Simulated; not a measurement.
# Te2Mo: As on a Mo site, part 3 of 4

Aim: put As on a Mo site into a supercell of Te2Mo, relax it, and see where its spin, its levels and any extra charge sit.

DFT PBE, scalar-relativistic, plane waves, PAW.

### Step 4. The neutral defect

Contents of input.yaml:

```yaml
crystal:
  lattice:
    - [-6.33, 3.469, 0.0]
    - [-6.33, -6.938, 0.0]
    - [-0.946795, 0.0, 13.827624]
  atoms:
    - { symbol: Te, position: [0.507434524, 0.8814187806, 0.3506675419], spin: 0.2 }
    - { symbol: Te, position: [0.9030526154, 0.5617642788, 0.3494795984] }
    - { symbol: Te, position: [0.2143755451, 0.24039122, 0.3505936529] }
    - { symbol: Te, position: [0.8262979028, 0.7391278176, 0.6498928073], spin: 0.2 }
    - { symbol: Te, position: [0.0952351293, 0.4261338723, 0.6583103997] }
    - { symbol: Te, position: [0.4293371776, 0.1289994946, 0.6522710252], spin: 0.2 }
    - { symbol: Te, position: [0.6893738491, 0.721492194, 0.104115165] }
    - { symbol: Te, position: [0.0232113084, 0.3869817025, 0.1047019751] }
    - { symbol: Te, position: [0.3551673283, 0.0548875139, 0.103875172] }
    - { symbol: Te, position: [0.6434788405, 0.9454931584, 0.8937219504] }
    - { symbol: Te, position: [0.9793965729, 0.6122136238, 0.8970201751] }
    - { symbol: Te, position: [0.3102338141, 0.281475874, 0.8945224733] }
    - { symbol: Te, position: [0.1897650801, 0.7218165516, 0.1500127066] }
    - { symbol: Te, position: [0.5253236951, 0.3856091368, 0.150657605] }
    - { symbol: Te, position: [0.8565776472, 0.054793403, 0.1504037886] }
    - { symbol: Te, position: [0.143558223, 0.9472535843, 0.8482281759] }
    - { symbol: Te, position: [0.4751489158, 0.6127492869, 0.848573031] }
    - { symbol: Te, position: [0.8067227891, 0.2800734366, 0.8480768222] }
    - { symbol: Te, position: [0.0514961422, 0.896339073, 0.398026931], spin: 0.2 }
    - { symbol: Te, position: [0.4023699806, 0.563339919, 0.3851198416] }
    - { symbol: Te, position: [0.6959753797, 0.2392438333, 0.3951920463], spin: 0.2 }
    - { symbol: Te, position: [0.3118222414, 0.7737436598, 0.600853252] }
    - { symbol: Te, position: [0.6165836817, 0.4394737892, 0.6063354044] }
    - { symbol: Te, position: [0.9523673963, 0.1059145872, 0.6205812366] }
    - { symbol: As, position: [0.6819698869, 0.9576312125, 0.5030785556], spin: 0.2 }
    - { symbol: Mo, position: [0.0775482102, 0.6282154699, 0.501873172] }
    - { symbol: Mo, position: [0.3500782455, 0.3346642333, 0.5065586426] }
    - { symbol: Mo, position: [0.6622340156, 0.6757626314, 0.4936030324] }
    - { symbol: Mo, position: [0.9557829837, 0.3443176209, 0.4977716954] }
    - { symbol: Mo, position: [0.2648737667, 0.0461875101, 0.4999954089] }
    - { symbol: Mo, position: [0.9633723357, 0.8579594646, 0.0084464901] }
    - { symbol: Mo, position: [0.3000583087, 0.5214951344, 0.0101554126] }
    - { symbol: Mo, position: [0.6311302822, 0.1883702764, 0.0084328926] }
    - { symbol: Mo, position: [0.3689306267, 0.8112015325, 0.9897755405] }
    - { symbol: Mo, position: [0.703109276, 0.4776348063, 0.9900947119] }
    - { symbol: Mo, position: [0.0333679991, 0.1468255124, 0.9889139099] }
magnetization:
  spin_polarized: true
basis:
  ecutwfc: 420
  fft_grid_basis: typed
kpoints:
  mp_grid: { grid: [2, 1, 1] }
hamiltonian:
  xc: pbe
  pseudopotentials: { kind: paw }
scf:
  occupations: { method: gaussian, width: 0.05 }
output:
  forces: true
  stress: false
  eigenvalues: true
  bader: true
  write_density: true
  volumetric_format: npy
  populations: true
```

On the command line:

```sh
$ dft run input.yaml --threads 8 --pin off --max-ram 16384MiB --backend cpu --events-out ev --progress --plain --runs-dir out
```

Log:

```text
Warning: RAYON_NUM_THREADS=8 ignored (pool sized by the plan → 8); use --threads N
Engine: dft, aarch64-unknown-linux-gnu
Pseudopotentials: kind: paw
Pseudopotential: Te, paw, valence charge 16, recommended cutoff 420 eV (normal), Te.paw
Pseudopotential: As, paw, valence charge 15, recommended cutoff 420 eV (normal), As.paw
Pseudopotential: Mo, paw, valence charge 14, recommended cutoff 420 eV (normal), Mo.paw
Functional definition: PBE
  parameter kappa = 0.804
  parameter beta = 0.06672455060314922
  exchange = pbe_x(kappa = kappa, mu = beta*pi^2/3)
  correlation = pbe_c(beta = beta)
Crystal: 36 atoms, lattice volume = 910.913 Å³
Basis set: ecut = 420 eV, 17775 PW (Γ), exchange–correlation on 100×128×192 points (8 copies of the dense FFT grid, shifted against one another)
Bands: 333, of which v1, the nominal top of the filled ones, is band 277 counted from 1 (276 counted from 0)
Symmetry: 1 space group operations
Space group: P1 (ITA 1), of the structure as read, at distance tolerance 9.7e-5 Å
Magnetic group: BNS 1.1 (UNI 1), of the structure as read, at distance tolerance 9.7e-5 Å
k-points: 2
Non-local potential: Te, projectors of the file, l = 0: 2, l = 1: 2, l = 2: 2, l = 3: 2
Non-local potential: As, projectors of the file, l = 0: 2, l = 1: 2, l = 2: 3, l = 3: 1
Non-local potential: Mo, projectors of the file, l = 0: 3, l = 1: 2, l = 2: 2, l = 3: 1
PAW form: soft (Blöchl's): semilocal exchange-correlation on the pseudo side does not see the compensation charge
PAW one-centre angular grid: Te, 590 points (default); XC on 64 Gauss nodes
PAW one-centre angular grid: As, 590 points (default); XC on 64 Gauss nodes
PAW one-centre angular grid: Mo, 590 points (default); XC on 64 Gauss nodes
Initial density: superposition of atomic densities (chi_scale 0.1, normalization cell)
Starting moments: Σ|m| = 1.2 μB on 6 of 36 sites
Initial wavefunctions: pseudopotential atomic-orbital guess
Functional: x = pbe(κ = 0.804, μ = 0.2195149727645171), c = pbe(β = 0.06672455060314922)
SCF iter   1: F=—  HF=-226905.042864 eV  |F-HF|=—  |Δ(HF+E_count)|=         —  Δρ=2.27e-2 (↑2.27e-2 ↓2.26e-2)  dr2=2.39e1  dr2_m=1.85e-2  M=0.000 μB ∫|m|=0.194 μB  β_m=0.30  ethr=3.10e-3  ⟨swp⟩=6.0  Hψ=4734  notcnv=0  defer=20
Mixer restart at iter 1: flushing history
preconditioner: auto → Resta (q_TF=auto, 2.511 Å⁻¹)  ε∞=6.7  [insulator: Δε(μ)=0.380 eV  Ē_g=7.562 eV  σ=0.050 eV  W_gap=1.00  n_scr=240 (ndim 8)  ℏωp=18.0 eV  f_vac=0.010  D(μ)=0.00/eV (n_scr^D=0)  ε∞_Penn≈6.7]
spin=Collinear: Resta preconditioning applied to the charge; magnetization (m = ρ↑ − ρ↓) channel mixes plain (no charge-response kernel on spin).
SCF iter   2: F=—  HF=-226901.282705 eV  |F-HF|=—  |Δ(HF+E_count)|=    3.76e0  Δρ=1.41e-2 (↑1.41e-2 ↓1.40e-2)  dr2=1.12e1  dr2_m=9.49e-3  M=0.000 μB ∫|m|=0.158 μB  β_m=0.49  ethr=3.10e-3  ⟨swp⟩=2.0  Hψ=1595  notcnv=0  defer=202
SCF iter   3: F=—  HF=-226898.868456 eV  |F-HF|=—  |Δ(HF+E_count)|=    2.41e0  Δρ=7.06e-3 (↑7.06e-3 ↓7.05e-3)  dr2=2.88e0  dr2_m=1.55e-3  M=0.000 μB ∫|m|=0.077 μB  β_m=0.58  ethr=2.02e-3  ⟨swp⟩=2.0  Hψ=1666  notcnv=0  defer=202
SCF iter   4: F=—  HF=-226898.643787 eV  |F-HF|=—  |Δ(HF+E_count)|=   2.25e-1  Δρ=5.65e-3 (↑5.63e-3 ↓5.65e-3)  dr2=3.86e0  dr2_m=4.61e-5  M=-0.004 μB ∫|m|=0.028 μB  β_m=0.45  ethr=5.20e-4  ⟨swp⟩=2.5  Hψ=2464  notcnv=0  defer=202
SCF iter   5: F=—  HF=-226898.410387 eV  |F-HF|=—  |Δ(HF+E_count)|=   2.33e-1  Δρ=1.51e-3 (↑1.49e-3 ↓1.51e-3)  dr2=1.11e-1  dr2_m=2.18e-5  M=-0.000 μB ∫|m|=0.021 μB  β_m=0.64  ethr=5.20e-4  ⟨swp⟩=2.5  Hψ=1528  notcnv=0  defer=196
SCF iter   6: F=—  HF=-226898.430870 eV  |F-HF|=—  |Δ(HF+E_count)|=   2.05e-2  Δρ=1.27e-3 (↑1.27e-3 ↓1.26e-3)  dr2=2.17e-1  dr2_m=3.42e-6  M=-0.001 μB ∫|m|=0.010 μB  β_m=0.64  ethr=2.00e-5  ⟨swp⟩=3.0  Hψ=2030  notcnv=0  defer=194
SCF iter   7: F=—  HF=-226898.418781 eV  |F-HF|=—  |Δ(HF+E_count)|=   1.21e-2  Δρ=3.10e-4 (↑3.10e-4 ↓3.06e-4)  dr2=8.63e-3  dr2_m=1.39e-6  M=-0.000 μB ∫|m|=0.006 μB  β_m=0.74  ethr=2.00e-5  ⟨swp⟩=2.0  Hψ=1496  notcnv=0  defer=194
SCF iter   8: F=—  HF=-226898.421128 eV  |F-HF|=—  |Δ(HF+E_count)|=   2.35e-3  Δρ=2.91e-4 (↑2.87e-4 ↓2.91e-4)  dr2=1.27e-2  dr2_m=2.31e-7  M=-0.000 μB ∫|m|=0.003 μB  β_m=0.74  ethr=1.56e-6  ⟨swp⟩=2.0  Hψ=1730  notcnv=0  defer=194
SCF iter   9: F=—  HF=-226898.420946 eV  |F-HF|=—  |Δ(HF+E_count)|=   1.82e-4  Δρ=1.30e-4 (↑1.30e-4 ↓1.29e-4)  dr2=2.17e-3  dr2_m=5.35e-8  M=-0.000 μB ∫|m|=0.002 μB  β_m=0.71  ethr=1.56e-6  ⟨swp⟩=2.0  Hψ=1490  notcnv=0  defer=194
SCF iter  10: F=—  HF=-226898.421132 eV  |F-HF|=—  |Δ(HF+E_count)|=   1.86e-4  Δρ=6.51e-5 (↑6.51e-5 ↓6.47e-5)  dr2=6.19e-4  dr2_m=1.30e-8  M=-0.000 μB ∫|m|=0.001 μB  β_m=0.66  ethr=3.93e-7  ⟨swp⟩=2.0  Hψ=1428  notcnv=0  defer=194
SCF iter  11: F=—  HF=-226898.421192 eV  |F-HF|=—  |Δ(HF+E_count)|=   5.95e-5  Δρ=6.26e-5 (↑6.20e-5 ↓6.26e-5)  dr2=4.06e-4  dr2_m=3.50e-9  M=0.000 μB ∫|m|=0.000 μB  β_m=0.54  ethr=1.12e-7  ⟨swp⟩=2.0  Hψ=1532  notcnv=0  defer=194
SCF iter  12: F=—  HF=-226898.421181 eV  |F-HF|=—  |Δ(HF+E_count)|=   1.02e-5  Δρ=1.91e-5 (↑1.91e-5 ↓1.91e-5)  dr2=3.75e-5  dr2_m=2.00e-9  M=0.000 μB ∫|m|=0.000 μB  β_m=0.61  ethr=7.33e-8  ⟨swp⟩=2.0  Hψ=1360  notcnv=0  defer=194
SCF iter  13: F=—  HF=-226898.421197 eV  |F-HF|=—  |Δ(HF+E_count)|=   1.57e-5  Δρ=1.32e-5 (↑1.31e-5 ↓1.32e-5)  dr2=1.87e-5  dr2_m=5.56e-10  M=0.000 μB ∫|m|=0.000 μB  β_m=0.61  ethr=6.79e-9  ⟨swp⟩=2.0  Hψ=1664  notcnv=0  defer=194
SCF iter  14: F=—  HF=-226898.421200 eV  |F-HF|=—  |Δ(HF+E_count)|=   2.66e-6  Δρ=1.07e-5 (↑1.07e-5 ↓1.07e-5)  dr2=1.25e-5  dr2_m=1.21e-10  M=0.000 μB ∫|m|=0.000 μB  β_m=0.52  ethr=3.38e-9  ⟨swp⟩=2.0  Hψ=1662  notcnv=0  defer=194
SCF iter  15: F=—  HF=-226898.421200 eV  |F-HF|=—  |Δ(HF+E_count)|=   1.75e-7  Δρ=5.03e-6 (↑5.03e-6 ↓5.02e-6)  dr2=2.82e-6  dr2_m=4.43e-11  M=0.000 μB ∫|m|=0.000 μB  β_m=0.49  ethr=2.26e-9  ⟨swp⟩=2.0  Hψ=1402  notcnv=0  defer=194
SCF iter  16: F=—  HF=-226898.421200 eV  |F-HF|=—  |Δ(HF+E_count)|=   2.59e-7  Δρ=2.55e-6 (↑2.55e-6 ↓2.55e-6)  dr2=4.65e-7  dr2_m=2.78e-11  M=0.000 μB ∫|m|=0.000 μB  β_m=0.65  ethr=5.10e-10  ⟨swp⟩=2.0  Hψ=1376  notcnv=0  defer=194
SCF iter  17: F=—  HF=-226898.421201 eV  |F-HF|=—  |Δ(HF+E_count)|=   4.60e-7  Δρ=1.91e-6 (↑1.89e-6 ↓1.91e-6)  dr2=4.34e-7  dr2_m=1.24e-11  M=0.000 μB ∫|m|=0.000 μB  β_m=0.75  ethr=8.41e-11  ⟨swp⟩=2.0  Hψ=1664  notcnv=0  defer=194
SCF iter  18: F=—  HF=-226898.421201 eV  |F-HF|=—  |Δ(HF+E_count)|=   1.30e-7  Δρ=2.39e-6 (↑2.39e-6 ↓2.37e-6)  dr2=8.02e-7  dr2_m=5.25e-12  M=0.000 μB ∫|m|=0.000 μB  β_m=0.59  ethr=7.86e-11  ⟨swp⟩=2.0  Hψ=1818  notcnv=0  defer=194
SCF iter  19: F=-226898.421201 eV  HF=-226898.421201 eV  |F-HF|=4.46e-8  |Δ(HF+E_count)|=   3.46e-8  Δρ=7.12e-7 (↑7.12e-7 ↓7.09e-7)  dr2=7.01e-8  dr2_m=2.28e-12  M=0.000 μB ∫|m|=0.000 μB  ethr=1.81e-11  ⟨swp⟩=11.0  Hψ=6348  notcnv=0
SCF 1 converged in 19 iterations: F = -226898.421201 eV  dr2 = 7.01e-8
WARN: the starting moments were not kept: the SCF closed with an absolute magnetisation of 1.0e-5 μB, where they sum to 1.2 μB in size (6 sites). That is at most 0.1 of that sum. Measured as dr2_m measures the in/out step, that magnetisation stands 4.1e-12 eV from none, at or under the dr2_threshold of 1.0e-7 eV: it is no larger than a step whose dr2_m would equal this threshold. The system may hold no moment; this SCF shows only that its start led to no more than that. To try another start: raise the starting moments (crystal.atoms[].spin, magnetization.per_species, magnetization.initial_magnetization, or on a non-collinear deck that types none of these the spinor_matrix: blocks that start its atoms; where the total moment is fixed, keep their sum and leave initial_magnetization as it is; typed ones take the place of any that the run laid by itself, positive ones on a crystal's lanthanoids without a Hubbard term where scf.initial_density.shell_occupations: [] is typed) or, if the notice of its spin-set hold's release reads "site moments contracting" or "site moments show no strong build", lengthen the hold (scf.mixing.spin_hold: { on: { confirm: 4 } }). Each may lead to a state that holds a moment. A second SCF, from the converged charge density, with the starting moments and any scf.initial_density.shell_occupations laid on it anew, would have followed, and was not run: the deck does not ask for one (magnetization.retry_lost_moments is false, the default). To let it run, set magnetization.retry_lost_moments: true and run the deck again, where that key's refused combinations let it; where memory then withholds it, that run's warning says so.
SCF converged after 19 iterations
Magnetization: 0.0000 μB (276.5000 up, 276.5000 down)
Absolute magnetization: 0.0000 μB (∫|ρ↑−ρ↓|, with the PAW one-centre terms)
Spin contamination: 0.0000 ħ² per cell (⟨S²⟩ above its minimum at these occupations)
Per-site moments (μB) at R_I (Å): [(-4.470452229027826e-9, 1.125571808774225), (-2.5673750899397255e-9, 1.0960773962307713), (4.856671314272597e-8, 1.105019678682468), (-2.5982683860935623e-8, 1.107443146012677), (1.8229203900721064e-8, 1.1179816897001698), (1.2055273371068245e-7, 1.1187613228640438), (2.4653897163908603e-9, 1.1637903734627941), (2.607749071307555e-8, 1.1600855801194634), (1.4405295852815547e-8, 1.1634937093823252), (1.3462499335755584e-8, 1.1637623063316758), (1.3455849189989278e-8, 1.1598532258290999), (3.356001380312408e-9, 1.1591010165271107), (2.9421008757379877e-9, 1.1149936024142828), (6.4605659663444905e-9, 1.1096004173295513), (8.648053565017235e-9, 1.1134862059510011), (1.696224676391165e-8, 1.114380852769575), (-1.1577696719517564e-9, 1.1173414755906799), (1.67940092302986e-8, 1.110231961606343), (1.644843259641836e-7, 1.1533340642041976), (-3.5590082826374915e-8, 1.1258291676898937), (1.8196850841560346e-7, 1.1545886551515174), (3.1524138047422935e-8, 1.1619074992602771), (-3.0261345210770626e-8, 1.125059280289534), (2.880449600586154e-7, 1.109437648346788), (4.0917617968952636e-8, 1.1112783539172713), (-2.8636782316703625e-7, 1.1105709216060209), (9.353482691916314e-7, 1.1111168132007547), (1.073870510203714e-6, 1.0960773962307713), (-4.561762629853525e-7, 1.1179816897001698), (-2.4423696918202866e-6, 1.105019678682468), (-5.0882024585458016e-8, 1.1161903333112995), (1.1679527972403355e-8, 1.1096004173295513), (7.839205624678331e-8, 1.1134862059510011), (1.2545449727594315e-7, 1.114380852769575), (-4.441652492348682e-8, 1.1173414755906799), (-1.5705661636967338e-7, 1.110231961606343)]
Free energy (F): -226898.421201 eV
Harris-Foulkes:  -226898.421201 eV  (|F-HF|=4.46e-8)
Internal energy: -226898.418604 eV  (E = F + TS)
E sigma→0 (E₀):  -226898.419902 eV
Entropy (-TS):   -0.002596 eV (-0.072 meV/atom)
Fermi energy:    12.458753 eV
--- Per-component energies (eV) ---
  E_band       = -7070.221592
  E_kinetic    = 9308.440280
  E_local      = -45483.129225  (includes V_loc(G=0)·N_el)
  E_nonlocal   = -6535.704375
  E_hartree    = 25614.683443
  E_xc         = -5089.353317
  E_vxc        = -5110.263747  (∫ρ·V_xc dr)
  E_paw        = -148952.221619  (= ΣΔE_a)
  E_vpaw       = -10478.922491  (= ΣTr[D̂ρ^β])
  E_aug_tail   = -0.003956  (compensation charges beyond the density's cutoff)
  E_ewald      = -55761.129836
  E_smearing   = -0.002596  (= −TS)
  E_closure    = -0.000000  (closes the sum)
  Σ components = -226898.421201   (vs F -226898.421201, Δ=0.00e0)
--- Forces (eV/Å), atoms counted from 1 ---
  atom   1  Te    -0.00849304     0.00211033    -0.00871405
  atom   2  Te    -0.00818606     0.00515950     0.00774007
  atom   3  Te    -0.00314318    -0.01109123    -0.00305023
  atom   4  Te    -0.00066210     0.00599453     0.00857102
  atom   5  Te    -0.00041870     0.00676944     0.00714312
  atom   6  Te    -0.01077219     0.00140312     0.00725843
  atom   7  Te     0.00008400     0.00398623    -0.00615648
  atom   8  Te    -0.00437641    -0.00595326    -0.00026355
  atom   9  Te    -0.00152454     0.00100685    -0.00823211
  atom  10  Te     0.00045487    -0.00480183    -0.00217564
  atom  11  Te    -0.00271848     0.00269718    -0.00042713
  atom  12  Te    -0.00006859     0.00326674    -0.00108898
  atom  13  Te     0.00516333     0.00160600    -0.00442870
  atom  14  Te     0.00575799     0.00360545    -0.00189536
  atom  15  Te    -0.00318368    -0.00424138    -0.00356563
  atom  16  Te     0.00043361    -0.00478579     0.00173474
  atom  17  Te    -0.00071393     0.00740334     0.00067679
  atom  18  Te     0.00130744    -0.00162359    -0.00622148
  atom  19  Te     0.00538381    -0.01029375     0.00132577
  atom  20  Te    -0.00077944    -0.01169424     0.01105624
  atom  21  Te    -0.01711430     0.00488990    -0.00757988
  atom  22  Te     0.00158598    -0.00173143    -0.00385144
  atom  23  Te    -0.00010844     0.00443596     0.00751381
  atom  24  Te    -0.00294264    -0.00205061    -0.00107679
  atom  25  As     0.01504687     0.01002602     0.02727961
  atom  26  Mo     0.00509495    -0.00166145    -0.01392985
  atom  27  Mo     0.01128648    -0.00261105    -0.00870505
  atom  28  Mo     0.01143202     0.02381545     0.00606943
  atom  29  Mo    -0.00309737    -0.00698840    -0.01416832
  atom  30  Mo    -0.00181469    -0.01500500    -0.00218352
  atom  31  Mo    -0.00323972     0.00628415     0.00302563
  atom  32  Mo    -0.00104264     0.00272790    -0.00143789
  atom  33  Mo    -0.00516598    -0.00797296    -0.00129557
  atom  34  Mo     0.00569426    -0.00190377     0.00218617
  atom  35  Mo     0.00674849    -0.00447168     0.00320522
  atom  36  Mo     0.00412762     0.00172108     0.00561680
  max |Σ_I F_I| component: 4.48e-5 eV/Å
--- Band table (eV) ---
[... 4 lines left out ...]
--- Löwdin populations: 36 sites ---
  site symbol       q [e]    m [muB]
     0     Te     15.8495    -0.0000
     1     Te     15.8605    -0.0000
     2     Te     15.8637     0.0000
     3     Te     15.8499    -0.0000
     4     Te     15.8231     0.0000
     5     Te     15.8905     0.0000
     6     Te     15.9541     0.0000
     7     Te     15.9379     0.0000
     8     Te     15.9565     0.0000
     9     Te     15.9467     0.0000
    10     Te     15.9426     0.0000
    11     Te     15.9410     0.0000
    12     Te     15.8842     0.0000
    13     Te     15.8605     0.0000
    14     Te     15.8737     0.0000
    15     Te     15.8739     0.0000
    16     Te     15.8752    -0.0000
    17     Te     15.8654     0.0000
    18     Te     15.9001     0.0000
    19     Te     15.8685    -0.0000
    20     Te     15.9840     0.0000
    21     Te     16.0123     0.0000
    22     Te     15.8990    -0.0000
    23     Te     15.8797     0.0000
    24     As     15.0565     0.0000
    25     Mo     14.0051    -0.0000
    26     Mo     14.0014     0.0000
    27     Mo     14.0239     0.0000
    28     Mo     14.0312    -0.0000
    29     Mo     13.9928    -0.0000
    30     Mo     13.9957    -0.0000
    31     Mo     14.0003     0.0000
    32     Mo     14.0018     0.0000
    33     Mo     13.9947     0.0000
    34     Mo     14.0006    -0.0000
    35     Mo     13.9960    -0.0000
  spilling = 0.004173 (of n_electrons = 553.000000)
--- Bader charges: 36 sites ---
  site symbol  charge [e]  shift [e]    m [muB]
     0     Te     -0.1425     0.0003     0.0000
     1     Te     -0.2740     0.0004     0.0000
     2     Te     -0.2661     0.0004     0.0000
     3     Te     -0.1562     0.0003     0.0000
     4     Te     -0.2119     0.0003     0.0000
     5     Te     -0.1966     0.0002     0.0000
     6     Te     -0.3008     0.0001     0.0000
     7     Te     -0.2866     0.0001     0.0000
     8     Te     -0.3025     0.0001     0.0000
     9     Te     -0.2968     0.0001     0.0000
    10     Te     -0.3001     0.0001     0.0000
    11     Te     -0.2930     0.0001     0.0000
    12     Te     -0.2819     0.0004     0.0000
    13     Te     -0.2650     0.0004     0.0000
    14     Te     -0.2716     0.0004     0.0000
    15     Te     -0.2721     0.0004     0.0000
    16     Te     -0.2723     0.0004     0.0000
    17     Te     -0.2698     0.0004     0.0000
    18     Te     -0.1813     0.0001     0.0000
    19     Te     -0.2286     0.0002     0.0000
    20     Te     -0.2446     0.0001     0.0000
    21     Te     -0.3314     0.0001     0.0000
    22     Te     -0.2679     0.0002     0.0000
    23     Te     -0.1868     0.0003     0.0000
    24     As     -0.0969     0.0002     0.0000
    25     Mo      0.5518     0.0006     0.0000
    26     Mo      0.5451     0.0006     0.0000
    27     Mo      0.5969     0.0005     0.0000
    28     Mo      0.5289     0.0005     0.0000
    29     Mo      0.6062     0.0006     0.0000
    30     Mo      0.5642     0.0005     0.0000
    31     Mo      0.5620     0.0005     0.0000
    32     Mo      0.5561     0.0005     0.0000
    33     Mo      0.5668     0.0005     0.0000
    34     Mo      0.5569     0.0005     0.0000
    35     Mo      0.5625     0.0005     0.0000
  estimated error of the sums over rays = 6.5e-4 e
```

It took 63 s on 8 threads of Arm Neoverse V2, shared host; peak memory 4.6 GiB.

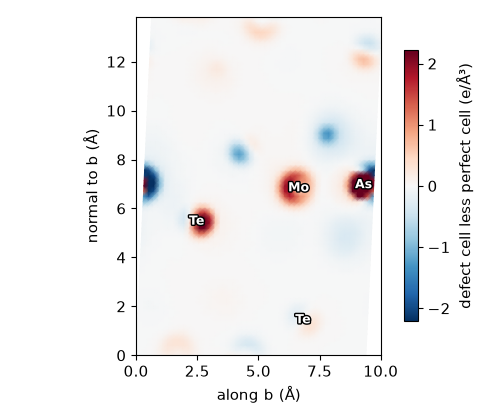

Density of the defect cell less that of the perfect one in a lattice plane of the grid's cell (edges 9.39 and 13.86 Å, at 0.682 of the third edge), which holds Te and As and Mo; moved atoms show as pairs of gain and loss.

(Continued in part 4 of 4.)
